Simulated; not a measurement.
# Where the states of KPF₆ lie

KPF₆, trigonal, space group R3̄m (No. 166); a = 5.147 Å and c = 14.010 Å. Calculated with the LDA functional (a plane-wave cutoff of 420 eV and 6 × 6 × 6 k-points); the density of states was taken on 10 × 10 × 10 k-points. Zero is the top of the valence band. Bands go on below the plot. Much of the empty weight without a curve is what the projection leaves unassigned; part of that should be K 3d, which it lacks.

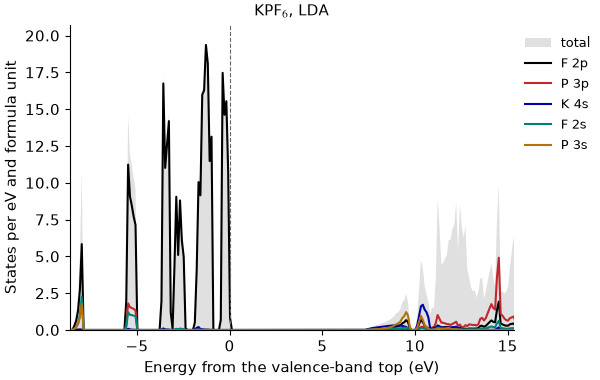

## Questions

1. Which shell makes up most of the top of the valence band?
2. What are the lowest empty states made of?
3. Which shell gives the states near −8.2 eV, and how many electrons per formula unit do they hold?
4. Where in the plot is the highest peak of filled states, and what makes it?

## Answers

1. F 2p alone, counted over the uppermost 1 eV.
2. A mix of K 4s (46 %), P 3s (21 %) and F 2s (14 %), counted over 1.5 eV from the edge.
3. A mix of F 2p (54 %), F 2s (20 %) and P 3s (17 %); 2 electrons.
4. Near −1.3 eV; F 2p alone.

LDA as a rule gives too small a gap. The run says nothing on whether this crystal structure is the stable one.

Cost of the run (SCF, bands and DOS, LDA, KPF6, 8 atoms, k-mesh 6×6×6, cutoff 420 eV, dense mesh 10×10×10): 27 s of wall time on 2 threads of Arm Neoverse V1, shared host.
